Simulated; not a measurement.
# The energy per atom of ZnF2 (P4_2/mnm)

Aim: the relaxed structure and energy per atom of ZnF2 (P4_2/mnm), a reference for formation energies.

Calculated with an electronic-structure code; plane-wave PAW DFT, PBEsol; relaxation of a reference phase for chemical potentials; PAW set soft_1.

### Step 1. Set-up

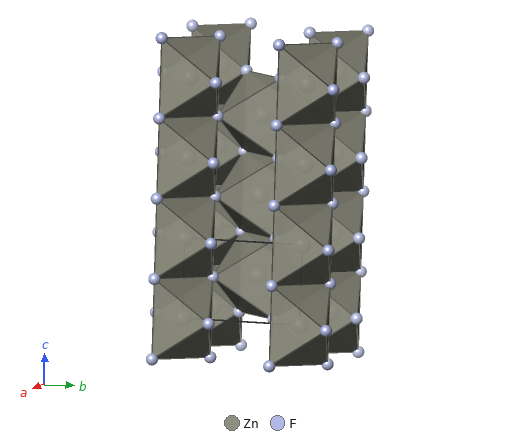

Start, viewed slightly off an axis; zinc grey, fluorine light blue. 1×1×3 cells are drawn. Some periodic images of atoms are drawn too.

### Step 2. Reference phase

Lattice and positions are set free, within the symmetry that the program keeps.

The input, pbesol/input.yaml:

```yaml
crystal:
  lattice:
    - [4.7029442, 0.0, 0.0]
    - [0.0, 4.7029442, 0.0]
    - [0.0, 0.0, 3.1328902]
  atoms:
    - { symbol: Zn, position: [0.5, 0.5, 0.5] }
    - { symbol: Zn, position: [0.0, 0.0, 0.0] }
    - { symbol: F, position: [0.69686162, 0.69686162, 0.0] }
    - { symbol: F, position: [0.80313838, 0.19686162, 0.5] }
    - { symbol: F, position: [0.30313838, 0.30313838, 0.0] }
    - { symbol: F, position: [0.19686162, 0.80313838, 0.5] }
basis:
  ecutwfc: 420
  xc_grid: 2
hamiltonian:
  xc: pbesol
  pseudopotentials: { kind: paw, paw: { folder: soft_1 }, xc_functional: pbe }
kpoints:
  mp_grid: { grid: [6, 6, 9] }
scf:
  occupations: { method: fermi_dirac, width: 0.01 }
  max_iter: 150
output:
  forces: true
  stress: true
relax:
  f_tol: 0.01
  max_steps: 60
  cell: {}
checkpoint:
  write: "../pbesol.run"
  compress: false
  write_wavefunctions: false
  write_every: 100000
```

Started as:

```console
$ dft run input.yaml --threads 4 --pin off --max-ram 7536MiB --backend cpu --events-out ev --progress --plain --runs-dir out
```

Numbers of over 12 decimals in the logs are rounded to 6 here.

Output:

```text
[... repeated set-up lines and file paths are left out, and long positions are rounded to six places ...]
Engine: dft, aarch64-unknown-linux-gnu
Pseudopotentials: kind: paw
Pseudopotential: Zn, paw, valence charge 12, recommended cutoff 420 eV (normal), soft_1/Zn.paw
Pseudopotential: F, paw, valence charge 7, recommended cutoff 420 eV (normal), soft_1/F.paw
Functional definition: PBEsol
  exchange = pbesol_x
  correlation = pbesol_c
Crystal: 6 atoms, lattice volume = 69.292 Å³
Basis set: ecut = 420 eV, 1379 PW (Γ), exchange–correlation on 64×64×48 points (8 copies of the dense FFT grid, shifted against one another)
Bands: 32, of which v1, the nominal top of the filled ones, is band 26 counted from 1 (25 counted from 0)
Symmetry: 16 space group operations
Space group: P42/mnm (ITA 136), of the structure as read, at distance tolerance 4.1e-5 Å
k-points: 50 of 324
Non-local potential: Zn, projectors of the file, l = 0: 2, l = 1: 2, l = 2: 3, l = 3: 1
Non-local potential: F, projectors of the file, l = 0: 2, l = 1: 2, l = 2: 1
PAW form: soft (Blöchl's): semilocal exchange-correlation on the pseudo side does not see the compensation charge
PAW frozen core: Zn, regenerated for the run's functional, and the local potential with it (the file was generated under x = pbe(κ = 0.804, μ = 0.219515), c = pbe(β = 0.066725))
PAW frozen core: F, regenerated for the run's functional, and the local potential with it (the file was generated under x = pbe(κ = 0.804, μ = 0.219515), c = pbe(β = 0.066725))
PAW one-centre angular grid: Zn, 590 points (default); XC on 64 Gauss nodes
PAW one-centre angular grid: F, 110 points (default); XC on 64 Gauss nodes
Initial density: superposition of atomic densities (chi_scale 0.1, normalization cell, long waves kept (reshape's long-wave potential 0.02 eV rms))
Initial wavefunctions: pseudopotential atomic-orbital guess
Functional: x = pbesol(κ = 0.804, μ = 0.123457), c = pbesol(β = 0.046)
SCF iter   1: F=—  HF=-9772.997614 eV  |F-HF|=—  |Δ(HF+E_count)|=         —  Δρ=2.08e-1  dr2=1.85e1  ethr=3.10e-3  ⟨swp⟩=6.0  Hψ=7002  notcnv=0
preconditioner: auto → Resta (q_TF=auto, 2.601 Å⁻¹)  ε∞=4.3  [insulator: Δε(μ)=2.466 eV  Ē_g=17.628 eV  σ=0.010 eV  W_gap=1.00  n_scr=18 (ndim 8)  ℏωp=32.2 eV  f_vac=0.067  D(μ)=0.00/eV (n_scr^D=0)  ε∞_Penn≈4.3]
SCF iter   2: F=—  HF=-9766.818621 eV  |F-HF|=—  |Δ(HF+E_count)|=    6.18e0  Δρ=4.26e-2  dr2=9.12e-1  ethr=3.10e-3  ⟨swp⟩=3.0  Hψ=4461  notcnv=0  defer=91
SCF iter   3: F=—  HF=-9766.240926 eV  |F-HF|=—  |Δ(HF+E_count)|=   5.78e-1  Δρ=2.49e-2  dr2=4.24e-1  ethr=1.75e-3  ⟨swp⟩=2.0  Hψ=3303  notcnv=0  defer=91
SCF iter   4: F=—  HF=-9766.146124 eV  |F-HF|=—  |Δ(HF+E_count)|=   9.48e-2  Δρ=9.37e-3  dr2=2.53e-2  ethr=8.16e-4  ⟨swp⟩=3.0  Hψ=3041  notcnv=0  defer=91
SCF iter   5: F=—  HF=-9766.182045 eV  |F-HF|=—  |Δ(HF+E_count)|=   3.59e-2  Δρ=7.41e-3  dr2=2.42e-2  ethr=4.87e-5  ⟨swp⟩=3.0  Hψ=3422  notcnv=0  defer=91
SCF iter   6: F=—  HF=-9766.176525 eV  |F-HF|=—  |Δ(HF+E_count)|=   5.52e-3  Δρ=2.00e-3  dr2=1.85e-3  ethr=4.66e-5  ⟨swp⟩=2.8  Hψ=2889  notcnv=0  defer=91
SCF iter   7: F=—  HF=-9766.176244 eV  |F-HF|=—  |Δ(HF+E_count)|=   2.81e-4  Δρ=3.83e-4  dr2=7.24e-5  ethr=3.56e-6  ⟨swp⟩=2.0  Hψ=2818  notcnv=0  defer=91
SCF iter   8: F=—  HF=-9766.176303 eV  |F-HF|=—  |Δ(HF+E_count)|=   5.85e-5  Δρ=7.88e-5  dr2=3.05e-6  ethr=1.39e-7  ⟨swp⟩=2.0  Hψ=2763  notcnv=0  defer=91
SCF iter   9: F=—  HF=-9766.176305 eV  |F-HF|=—  |Δ(HF+E_count)|=   2.13e-6  Δρ=1.79e-5  dr2=1.31e-7  ethr=5.87e-9  ⟨swp⟩=2.0  Hψ=2468  notcnv=0  defer=91
SCF iter  10: F=-9766.176305 eV  HF=-9766.176305 eV  |F-HF|=1.24e-9  |Δ(HF+E_count)|=   5.01e-8  Δρ=9.52e-7  dr2=5.19e-10  ethr=1.92e-10  ⟨swp⟩=4.0  Hψ=5541  notcnv=0
SCF 1 converged in 10 iterations: F = -9766.176305 eV  dr2 = 5.19e-10
  greatest PAW one-centre occupation: 0.996 electrons in one spin orbital (limit 2), on the Zn atom at site 0 (counted from 0), in its partial waves of l = 2
relax step   1: F+E_penalty+E_count = -9766.17630477 eV  Δ(F+E_penalty+E_count) = +0.000e0 eV  max|allowed force component| = 2.235e-2 eV/Å  Δτ_max = 0.0000 Å  P = +0.497 GPa  Ω = 69.292 Å³  (10 SCF iters, dr2 threshold 1.00e-7 eV, accepted)
[... the SCF cycles and remarks between the steps are left out from here to the last step ...]
relax step   2: F+E_penalty+E_count = -9766.17623839 eV  Δ(F+E_penalty+E_count) = +6.639e-5 eV  max|allowed force component| = 2.057e-2 eV/Å  Δτ_max = 0.0007 Å  P = +0.248 GPa  Ω = 69.442 Å³  energy of the carried Pulay correction = -5.423e-4 eV  (4 SCF iters, dr2 threshold 6.00e-7 eV, accepted)
relax step   3: F+E_penalty+E_count = -9766.17590579 eV  Δ(F+E_penalty+E_count) = +3.326e-4 eV  max|allowed force component| = 1.038e-2 eV/Å  Δτ_max = 0.0024 Å  P = -0.070 GPa  Ω = 69.655 Å³  energy of the carried Pulay correction = -1.316e-3 eV  (5 SCF iters, dr2 threshold 2.93e-7 eV, accepted)
relax step   4: F+E_penalty+E_count = -9766.17604586 eV  Δ(F+E_penalty+E_count) = -1.401e-4 eV  max|allowed force component| = 1.139e-3 eV/Å  Δτ_max = 0.0021 Å  P = +0.001 GPa  Ω = 69.632 Å³  energy of the carried Pulay correction = -1.234e-3 eV  (4 SCF iters, dr2 threshold 8.92e-8 eV, accepted)
relax step   5: F+E_penalty+E_count = -9766.17603878 eV  Δ(F+E_penalty+E_count) = +7.084e-6 eV  max|allowed force component| = 2.996e-5 eV/Å  Δτ_max = 0.0003 Å  P = +0.004 GPa  Ω = 69.646 Å³  energy of the carried Pulay correction = -1.283e-3 eV  (4 SCF iters, dr2 threshold 2.61e-8 eV, accepted)
Initial wavefunctions: pseudopotential atomic-orbital guess (no wavefunctions were taken with the density)
iter 1 solved again at ethr=3.62e-7 eV; its pass at ethr=3.10e-3 eV (dr2=1.88e-4 eV) is discarded
SCF iter   1: F=—  HF=-9766.177230 eV  |F-HF|=—  |Δ(HF+E_count)|=         —  Δρ=1.52e-4  dr2=7.61e-7  ethr=3.62e-7  ⟨swp⟩=3.1  Hψ=12120  notcnv=0
SCF iter   2: F=—  HF=-9766.177353 eV  |F-HF|=—  |Δ(HF+E_count)|=   1.22e-4  Δρ=7.98e-5  dr2=4.31e-7  ethr=1.46e-9  ⟨swp⟩=2.0  Hψ=2786  notcnv=0
SCF iter   3: F=—  HF=-9766.177390 eV  |F-HF|=—  |Δ(HF+E_count)|=   3.78e-5  Δρ=1.97e-5  dr2=2.90e-8  ethr=8.29e-10  ⟨swp⟩=2.0  Hψ=2618  notcnv=0
SCF iter   4: F=—  HF=-9766.177392 eV  |F-HF|=—  |Δ(HF+E_count)|=   1.93e-6  Δρ=2.78e-6  dr2=1.81e-9  ethr=5.58e-11  ⟨swp⟩=2.0  Hψ=2700  notcnv=0
SCF iter   5: F=—  HF=-9766.177392 eV  |F-HF|=—  |Δ(HF+E_count)|=   2.05e-8  Δρ=1.19e-6  dr2=3.39e-10  ethr=3.48e-12  ⟨swp⟩=2.0  Hψ=2704  notcnv=0
SCF iter   6: F=-9766.177392 eV  HF=-9766.177392 eV  |F-HF|=2.56e-9  |Δ(HF+E_count)|=   1.54e-9  Δρ=6.44e-7  dr2=4.81e-11  ethr=1.00e-12  ⟨swp⟩=3.0  Hψ=6941  notcnv=0
SCF 6 converged in 6 iterations: F = -9766.177392 eV  dr2 = 4.81e-11
relax step   6: F+E_penalty+E_count = -9766.17739230 eV  Δ(F+E_penalty+E_count) = -1.354e-3 eV  max|allowed force component| = 1.880e-5 eV/Å  Δτ_max = 0.0000 Å  P = +0.036 GPa  Ω = 69.646 Å³  stress off target by 4.71e-2 GPa  SCF on the basis re-selected at this cell (its energy is not comparable with the rows above)  (6 SCF iters)
basis re-selected at this cell: Δ(F+E_penalty+E_count) = -1.354e-3 eV, ΔP = +0.032 GPa vs the last step (what re-selecting the basis moved, of the pressure what is left beyond the Pulay correction that the steps carried, after the strain that the cell walked [...]
SCF converged after 6 iterations
Free energy (F): -9766.177392 eV
Harris-Foulkes:  -9766.177392 eV  (|F-HF|=2.56e-9)
Internal energy: -9766.177392 eV  (E = F + TS)
E sigma→0 (E₀):  -9766.177392 eV
Fermi energy:    5.241325 eV
--- Per-component energies (eV) ---
  E_band       = -112.253478
  E_kinetic    = 1079.092811
  E_local      = -6232.348705  (includes V_loc(G=0)·N_el)
  E_nonlocal   = 2011.968748
  E_hartree    = 2331.949454
  E_xc         = -454.853993
  E_vxc        = -489.126764  (∫ρ·V_xc dr)
  E_paw        = -4522.631029  (= ΣΔE_a)
  E_vpaw       = -1145.741094  (= ΣTr[D̂ρ^β])
  E_aug_tail   = 0.002218  (compensation charges beyond the density's cutoff)
  E_ewald      = -3981.121379
  E_core_change = 1.764482  (= ΣΔE_core)
  E_smearing   = -0.000000  (= −TS)
  E_closure    = 0.000000  (closes the sum)
  Σ components = -9766.177392   (vs F -9766.177392, Δ=0.00e0)
--- Forces (eV/Å), atoms counted from 1 ---
  atom   1  Zn    -0.00000000    -0.00000000    -0.00000000
  atom   2  Zn    -0.00000000     0.00000000     0.00000000
  atom   3  F     -0.00001880    -0.00001880     0.00000000
  atom   4  F      0.00001880    -0.00001880     0.00000000
  atom   5  F      0.00001880     0.00001880    -0.00000000
  atom   6  F     -0.00001880     0.00001880    -0.00000000
  max |Σ_I F_I| component: 1.30e-18 eV/Å
--- Stress (GPa, compression-positive) ---
        0.047080      -0.000000      -0.000000
       -0.000000       0.047080       0.000000
       -0.000000       0.000000       0.013731
  P = ⅓ Tr σ = 0.0360 GPa (0.360 kbar)
--- Relaxed structure (5 steps of the walk, 5 accepted, 1 SCFs on fresh bases) ---
  F+E_penalty+E_count = -9766.17739230 eV   max|allowed force component| = 1.880e-5 eV/Å   (the final SCF, on the basis selected at the relaxed cell)
  cell:  # Å, volume = 69.6462 Å³
    - [4.717389, 0, 0]
    - [0, 4.717389, 0]
    - [0, 0, 3.129637]
  atoms:
    - { symbol: Zn, position: [0.500000, 0.500000, 0.5] }
    - { symbol: Zn, position: [0, 0, 0] }
    - { symbol: F, position: [0.696137, 0.696137, 0] }
    - { symbol: F, position: [0.803863, 0.196137, 0.5] }
    - { symbol: F, position: [0.303863, 0.303863, 0] }
    - { symbol: F, position: [0.196137, 0.803863, 0.5] }
```

Elapsed: 6.7 s, on 4 threads of Arm Neoverse V2, shared host; peak memory 0.42 GiB; 25 s of CPU time.

Step by step:

```tsv
step	energy less that of the first step (eV)	largest force component (eV/Å)	pressure (GPa)	volume (Å³)
1	0.0000	0.0223	0.50	69.29
2	0.0001	0.0206	0.25	69.44
3	0.0004	0.0104	-0.07	69.66
4	0.0003	0.0011	0.00	69.63
5	0.0003	0.0000	0.00	69.65
6*	-0.0011	0.0000	0.04	69.65
```

Relaxation steps marked * repeat the geometry before them on a plane-wave basis chosen anew for their cell, so energy and pressure can jump there.

The run keeps the 16 symmetry operations that it works with, so distortions that break them were not tested.

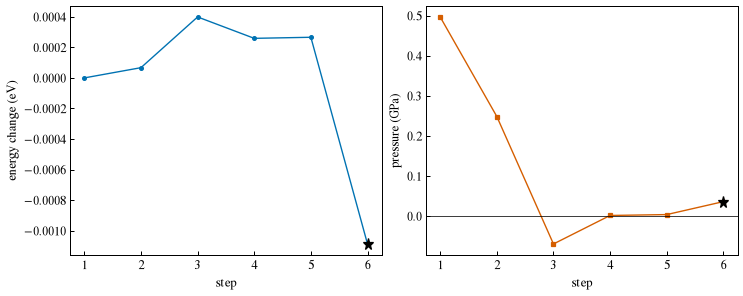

Energy and pressure along the relaxation. Stars mark steps on a basis chosen anew.

```tsv
conventional cell, symmetrised	before	after	change
a (Å)	4.703	4.717	+0.3 %
b (Å)	4.703	4.717	+0.3 %
c (Å)	3.133	3.130	-0.1 %
volume (Å³/atom)	11.55	11.61	+0.5 %
```

The relaxed structure:

```xyz
6
Lattice="4.7174 0.0000 0.0000 0.0000 4.7174 0.0000 0.0000 0.0000 3.1296" Properties=species:S:1:pos:R:3 pbc="T T T"
Zn    2.3587    2.3587    1.5648
Zn    0.0000    0.0000    0.0000
F     3.2839    3.2839    0.0000
F     3.7921    0.9253    1.5648
F     1.4334    1.4334    0.0000
F     0.9253    3.7921    1.5648
```

This step gave:

| Quantity | Value |
| --- | --- |
| energy per atom on the program's zero | -1627.6962 eV |

The cell grew by 0.5 % in volume.

### Step 3. What came out

```json
{
  "formation energy from Zn (hcp) and F (F2 molecule)": "-2.294 eV/atom",
  "volume per atom, start and end": "11.55 and 11.61 Å³",
  "cell vectors at the end, lengths": "4.717, 4.717, 3.130 Å"
}
```

The cell grew by 0.5 % in volume. The energy per atom is on the program's own zero and has a meaning only in differences between runs alike.

[Logs are printed without paths, hosts, clocks, repeated set-up lines and the standing remarks that a program may print on its own settings, such as how far it seeks lower states.]

[Elemental Th, Pa, Ac and Ra were run at their measured lattice, without relaxation.]

[Hosts, paths, dates, database ids (printed as entryN), source tags and the programs' standing remarks are cut or masked in the printed files.]
